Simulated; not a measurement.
# The vacancy V_B in BP (F-43m) at charge −3, part 2 of 2

Wanted: the geometry of V_B at charge −3 in BP (F-43m), and the states that it brings. We take a cell of 54 host atoms with 1 B taken out.

Plane-wave PAW DFT, r2SCAN; relaxation and single points of a defect supercell at fixed charge in a uniform background.

So far: Starting point; Relaxing the atoms, r2SCAN.

## 2. Relaxing the atoms, r2SCAN (continued)

Level of this step: plane-wave PAW DFT, r2SCAN; relaxation of all atoms of a defect supercell at fixed charge in a uniform background; PAW set soft_1.

Relaxation path:

```
step  energy less that of the first step (eV)  largest force component (eV/Å)
   1                                   0.0000                          1.3484
   2                                  -0.9943                          0.8278
   3                                  -1.2725                          0.0874
   4                                  -1.2640                          0.1476
   5                                  -1.2760                          0.0098
   6                                  -1.2761                          0.0052
   7                                  -1.2761                          0.0024
```

Relaxation step 4 was tried and not accepted.

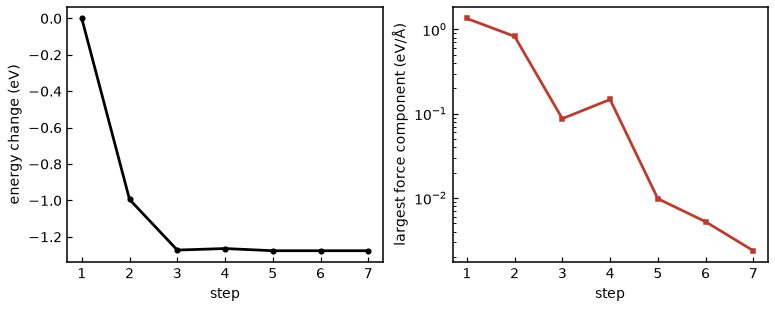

Energy and largest force along the relaxation.

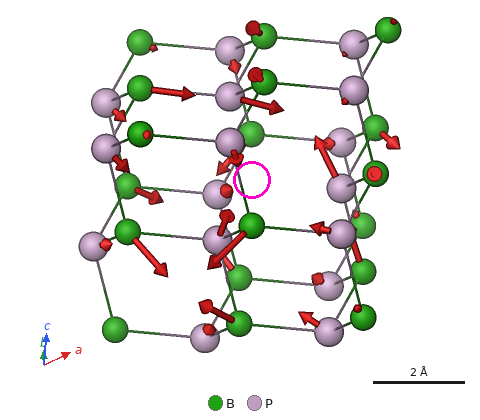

Displacements in the relaxation from the typed sites near the centre, exaggerated, the mean shift taken out; the longest in the cell stands for 0.04 Å. A ring marks the centre wherever it is empty.

The atoms that moved most (Å, from the sites as typed, ahead of the random displacement, the mean shift of all atoms taken out):

```
atom      dx      dy      dz  length
 B41   0.006  -0.039   0.006   0.040
 B45   0.006   0.000  -0.038   0.038
 B29  -0.037   0.000   0.006   0.038
 P24  -0.015   0.011   0.027   0.032
 P40   0.027   0.011  -0.014   0.032
 P22   0.021   0.010   0.021   0.032
  B9   0.020   0.016  -0.018   0.031
 B25  -0.018   0.017   0.019   0.031
```

The largest force component ends at 0.0024 eV/Å, within the tolerance of 0.02 eV/Å. The energy fell by 1.28 eV, counted from the randomly displaced start.

Neighbours of the ideal centre at the end:

```
atom  distance (Å)
 P22         1.970
 P28         1.971
 P24         1.975
 P40         1.980
 B25         3.227
  B9         3.232
 B35         3.239
 B52         3.241
 B50         3.243
 B37         3.250
  B5         3.252
 B43         3.252
 B29         3.254
 B11         3.255
 B45         3.257
 B41         3.258
```

## 3. Levels and charges at this geometry

This run also reports how far each state near the gap is spread, and the spin density at the nuclei.

Contents of qm3_M2.point/input.yaml:

```yaml
crystal:
  checkpoint: "../qm3_M2.relax.run"
  host: checkpoint
total_charge: -3
basis:
  ecutwfc: 500
  xc_grid: 2
hamiltonian:
  xc: r2scan
  pseudopotentials: { kind: paw, paw: { folder: soft_1 } }
kpoints:
  mp_grid: { grid: [2, 2, 2], shift: [0.5, 0.5, 0.5] }
magnetization:
  spin_polarized: true
  initial_magnetization: 2
  spin_locking: { lock_magnetization: hard }
scf:
  occupations: { method: fixed }
  max_iter: 100
output:
  forces: true
  eigenvalues: true
  charged_corrections:
    epsilon: 9.31
    static_epsilon: 9.42
    defect_position: [0.666667, 0.333333, 0.666667]
  eigenstates: { localisation: true }
  populations: true
  efg: {}
checkpoint:
  read: "../qm3_M2.relax.run"
  write: "../qm3_M2.point.run"
  compress: false
  write_wavefunctions: false
  write_every: 100000
```

Run with:

```sh
$ dft run input.yaml --threads 4 --pin off --max-ram 7536MiB --backend cpu --events-out ev --progress --plain --runs-dir out
```

Numbers of over 12 decimals in the logs are rounded to 6 here.

Log:

```text
[...]
crystal.checkpoint: the structure is that of <dir>, a `relax` run, at its step 7: its result, under r2scan at a charge of -3 e; 53 atoms read, 0 with a starting moment; crystal.structure_sha256 for this input is
[...]
Crystal: 53 atoms, lattice volume = 658.912 Å³
Basis set: ecut = 500 eV, 16625 PW (Γ), exchange–correlation on 144×144×144 points (8 copies of the dense FFT grid, shifted against one another)
Bands: 162, of which v1, the nominal top of the filled ones, is band 108 counted from 1 (107 counted from 0)
Symmetry: 1 space group operations
[...]
k-points: 4 of 8 (time reversal used)
[...]
Stability of the state it starts from, as read at its close in the collinear treatment: not read, because the mixer in use, unlike msr1, does not test its closes by its own steps (another_mixer); its run was given moments
Starting moments: Σ|m| = 2 μB on 53 of 53 sites; this step starts from the density that it was given
[...]
SCF iter   1: F=—  HF=-24560.767518 eV  |F-HF|=—  |Δ(HF+E_count)|=         —  Δρ=3.16e-7 (↑2.97e-7 ↓3.16e-7)  dr2=2.46e-9  dr2_τ=8.01e-12  dr2_m=1.43e-11  M=2.000 μB ∫|m|=2.026 μB  β_m=1.20  ethr=3.62e-12  ⟨swp⟩=3.5  Hψ=3062  notcnv=0
[...]
SCF iter   2: F=-24560.767518 eV  HF=-24560.767518 eV  |F-HF|=8.77e-10  |Δ(HF+E_count)|=  6.69e-10  Δρ=2.38e-7 (↑2.34e-7 ↓2.38e-7)  dr2=1.42e-9  dr2_τ=4.85e-12  dr2_m=6.87e-12  M=2.000 μB ∫|m|=2.026 μB  ethr=1.14e-12  ⟨swp⟩=2.0  Hψ=1742  notcnv=0
SCF 1 converged in 2 iterations: F = -24560.767518 eV  dr2 = 1.42e-9
[...]
this state was not tested for a lower state beside it, because the mixer in use, unlike msr1, does not test its closes by its own steps (another_mixer; see scf.mixing.algorithm and scf.lower_state_search)
SCF converged after 2 iterations
Magnetization: 2.0000 μB (109.0000 up, 107.0000 down)
Absolute magnetization: 2.0277 μB (∫|ρ↑−ρ↓|, with the PAW one-centre terms)
[...]
Per-site moments (μB) at R_I (Å): [(0.00892408, 0.822824), (0.022827, 0.824306), (0.00698443, 0.822103), [... 50 left out ...]
Free energy (F): -24560.767518 eV
[...]
Internal energy: -24560.767518 eV  (E = F + TS)
E sigma→0 (E₀):  -24560.767518 eV
Fermi energy:    9.885232 (↑ 10.245560, ↓ 9.524903) eV
[...]
--- Forces (eV/Å), atoms counted from 1 ---
  atom   1  B      0.00070946    -0.00015950    -0.00059616
  atom   2  P      0.00135576    -0.00084539    -0.00060535
  [... 6 atoms left out ...]
  atom   9  B     -0.00083162     0.00092602     0.00165433
  [... 12 atoms left out ...]
  atom  22  P     -0.00065317    -0.00030256    -0.00132337
  [... 1 atom left out ...]
  atom  24  P      0.00250224     0.00004715    -0.00167906
  atom  25  B     -0.00096636    -0.00017429     0.00175799
  [... 2 atoms left out ...]
  atom  28  P      0.00028065     0.00148821    -0.00170510
  [... 6 atoms left out ...]
  atom  35  B      0.00117741    -0.00159370     0.00102330
  [... 1 atom left out ...]
  atom  37  B     -0.00165000    -0.00157419     0.00117575
  [... 2 atoms left out ...]
  atom  40  P      0.00048545    -0.00110597    -0.00081945
  [... 9 atoms left out ...]
  atom  50  B     -0.00110218     0.00015611     0.00005212
  [... 1 atom left out ...]
  atom  52  B      0.00039006    -0.00043693     0.00034162
  [... 1 atom left out ...]
  max |Σ_I F_I| component: 6.96e-3 eV/Å
--- PAW observables at the nuclei: V_zz in 10²¹ V/m², potentials from the cell's mean, atoms counted from 1 ---
  [... 16 lines on atoms farther from the defect left out ...]
  atom   9  B  V_zz =    -0.252514   η = 0.1406   by run symmetry: allowed
            electrostatic potential = -324.713800 V   contact ρ = 485.212747 e/Å³   contact ρ_s (e/Å³): all electrons +0.110396, valence +0.120987
  [... 24 lines on atoms farther from the defect left out ...]
  atom  22  P  V_zz =    -9.251439   η = 0.0064   by run symmetry: allowed
[...]
atom  24  P  V_zz =    -4.342167   η = 0.1642   by run symmetry: allowed
[...]
atom  25  B  V_zz =    -0.251722   η = 0.1311   by run symmetry: allowed
[...]
atom  28  P  V_zz =    -6.051133   η = 0.0491   by run symmetry: allowed
[...]
atom  35  B  V_zz =    -0.315798   η = 0.3997   by run symmetry: allowed
[...]
atom  37  B  V_zz =    -0.310245   η = 0.3179   by run symmetry: allowed
[...]
atom  40  P  V_zz =    -4.205572   η = 0.1634   by run symmetry: allowed
[...]
atom  50  B  V_zz =    -0.319776   η = 0.4205   by run symmetry: allowed
[...]
atom  52  B  V_zz =    -0.354402   η = 0.7597   by run symmetry: allowed
[...]
--- Charged-cell corrections in eV (Makov–Payne, q = -3.000 e, ε = 9.310 of the electrons, 9.420 with the ions) ---
[...]
E_corr1          = +2.310176  (monopole, q²α_M/2εL)
  F Makov-Payne    = n/a  (the rows are of the electrons' constant alone; dft place-levels tells what screens the charge)
[...]
--- Band table (eV; the first three rows and the last of 8) ---
[...]
[... further k-points left out ...]
--- Löwdin populations: 53 sites ---
  site symbol       q [e]    m [muB]
     0      B      3.6388     0.0238
     1      P      4.3829     0.0425
  [... 6 atoms left out ...]
     8      B      3.6253     0.0337
  [... 12 atoms left out ...]
    21      P      4.7940     0.0133
  [... 1 atom left out ...]
    23      P      4.6677     0.2736
    24      B      3.6251     0.0341
  [... 2 atoms left out ...]
    27      P      4.7084     0.1966
  [... 6 atoms left out ...]
    34      B      3.6312     0.0290
  [... 1 atom left out ...]
    36      B      3.6333     0.0195
  [... 2 atoms left out ...]
    39      P      4.6641     0.2804
  [... 9 atoms left out ...]
    49      B      3.6318     0.0283
  [... 1 atom left out ...]
    51      B      3.6437     0.0161
  [... 1 atom left out ...]
  spilling = 0.009124 (of n_electrons = 216.000000)
```

The job ended after 55 s (4 threads of Arm Neoverse V1, shared host; peak memory 3 GiB).

From eigenstates.tsv, first k-point; energies on the run's zero. The participation number counts the atoms that a state is spread over, of 53; bands count from 0.

```
spin  band  energy (eV)  occupation  participation  largest share on  share
down   101        7.200        1.00           41.5               P22   0.05
down   102        7.239        1.00           47.1               P47   0.03
down   103        7.901        1.00           44.8               P28   0.03
down   104        7.902        1.00           45.0               P40   0.03
down   105        8.929        1.00            6.1               P22   0.38
down   106        9.525        1.00            7.9               P28   0.32
down   107        9.603        0.00            8.3               P40   0.24
down   108       10.338        0.00           50.9               P28   0.03
down   109       10.352        0.00           50.4               P40   0.03
down   110       10.375        0.00           49.5               P14   0.03
down   111       10.603        0.00           47.2                B7   0.03
  up   103        7.824        1.00           42.0               P40   0.05
  up   104        7.836        1.00           42.5               P28   0.05
  up   105        8.819        1.00            5.8               P22   0.39
  up   106        9.110        1.00            8.8               P40   0.23
  up   107        9.167        1.00            7.8               P28   0.32
  up   108       10.246        1.00           51.1                P8   0.03
  up   109       10.274        0.00           50.9               P18   0.03
  up   110       10.310        0.00           49.6               P14   0.03
  up   111       10.527        0.00           47.0                B1   0.03
  up   112       10.545        0.00           46.9               P18   0.03
  up   113       10.656        0.00           44.6               P14   0.04
```

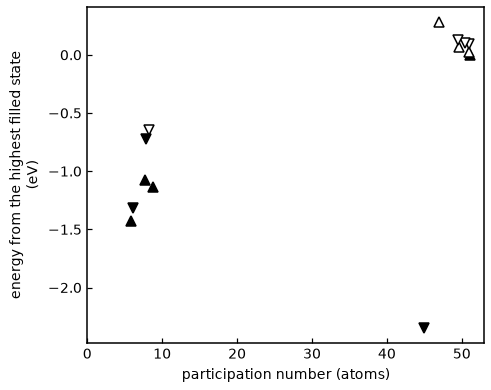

States next to the filling edge at the first k-point: energy against spread. Filled marks are occupied, open marks empty; triangles up and down are the spins.

Under r2SCAN at the first k-point of a 2×2×2 shifted mesh, the highest filled state is spin up, spread over 51 of 53 atoms, and the lowest empty one, 0.64 eV below it, is spin down, spread over 8 of 53 atoms.

Valence electrons by atom (Löwdin), nearest atoms first, with the excess over far atoms of the same element, which can also hold differences between inequivalent host sites (the log counts sites from 0):

| atom | distance from the centre (Å) | electrons | excess |
| --- | --- | --- | --- |
| P22 | 1.97 | 4.794 | 0.420 |
| P28 | 1.97 | 4.708 | 0.334 |
| P24 | 1.98 | 4.668 | 0.293 |
| P40 | 1.98 | 4.664 | 0.290 |
| B25 | 3.23 | 3.625 | -0.011 |
| B9 | 3.23 | 3.625 | -0.011 |
| B35 | 3.24 | 3.631 | -0.005 |
| B52 | 3.24 | 3.644 | 0.007 |

The largest moments in the atoms' spheres: P40 0.10, P24 0.10, P28 0.07, B25 0.02, B9 0.02, P2 0.02 μB.

Isotropic hyperfine couplings from the contact spin densities (Fermi contact term with core polarisation, no dipolar part), the largest:

```csv
atom,isotope,distance from the centre (Å),contact spin density (e/Å³),A (MHz)
P40,31P,1.98,1.74,233.0
P24,31P,1.98,1.69,227.2
P28,31P,1.97,1.11,149.3
P34,31P,5.00,0.398,53.4
P2,31P,5.01,0.309,41.5
P4,31P,5.01,0.268,36.0
P8,31P,5.97,0.263,35.3
P20,31P,5.01,0.261,35.0
P42,31P,3.81,0.208,27.9
P32,31P,5.01,0.205,27.6
```

From the caveats of place-levels on the r2SCAN run of this state at a 2×2×2 shifted mesh, each cut to its opening words:

- charge −3 (2 μB): it parts from the run at its places by a charge that spreads by about 1.8 Å along one vector (1.4 Å or more is wide), by its potential at epsilon 9.31, taken [...]
- charge −3 (2 μB): its alignment with the host at atomic sites is doubtful: the mean over the far sites moves by +0.1274 eV from their farther parts to their nearer, more than [...]
- charge −3 (2 μB): its moments are held at its close (magnetization.spin_locking), by a field of 0.423 eV a Bohr magneton, and its energy and levels are of the state that this [...]
- charge −3 (2 μB): filled levels lie above empty ones at the fixed electron count
- charge −3 (2 μB): flagged: stability check not made

## 4. Summary of results

```yaml
charge: −3
total_moment: 2.00 μB, locked in the input
energy_over_the_lowest_state_of_this_charge_uncorrected: 0.81 eV
energy_gained_in_the_first_finished_relaxation_of_this_state_as_set_up: 1.28 eV, from the randomly displaced start
largest_displacement_from_the_ideal_sites: 0.04 Å
atoms_nearest_to_the_centre: P 1.97, P 1.97, P 1.98, P 1.98, B 3.23, B 3.23, B 3.24, B 3.24, B 3.24, B 3.25, B 3.25, B 3.25, B 3.25, B 3.25 Å
highest_filled_state_at_the_first_k_point: spin up, spread over 51 of 53 atoms
lowest_empty_state_at_the_first_k_point: 0.64 eV below it, spin down, spread over 8 of 53 atoms
```

In words: At charge −3 the cell relaxes by 1.28 eV from its start (a figure that depends in part on that start) in its first finished relaxation; after the last one (r2SCAN) atoms stand up to 0.04 Å from the ideal sites; at the first k-point the highest filled state is spread over 51 of 53 atoms and the lowest empty one lies 0.64 eV below it. place-levels (r2SCAN) holds charge −3 at 0 μB (lowest) and 2 μB (0.69 eV over the lowest), and puts (−2/−3) at 1.50 eV (with band filling) (no change of the lowest state) above the valence top, with a gap of 1.47 eV. Another run of this charge, with another spin or start, lies 0.81 eV lower under r2SCAN at a 2×2×2 shifted mesh, so this is not the ground state. The energy fell by 1.276 eV from the randomly displaced start; against the sites as typed, B41 ends farthest off, by 0.04 Å, once the mean shift is taken out. Under r2SCAN the spin or a carrier reads as spread out; as far as it is, those hyperfine couplings shrink as the cell grows and aren't those of a centre alone. Keep in mind: r2SCAN makes the gap too small and tends to spread out bound carriers.

[Logs are printed without paths, hosts, clocks, repeated set-up lines and the standing remarks that a program may print on its own settings, such as how far it seeks lower states.]

[Hosts, paths, dates, database ids (printed as entryN), source tags and the programs' standing remarks are cut or masked in the printed files.]

[A defect's name tells the site on which it was built; relaxed atoms can leave that site.]

[For some hosts the program warned that the k-mesh of the response run may be too coarse for force constants and the static dielectric constant; such warnings are not shown here.]
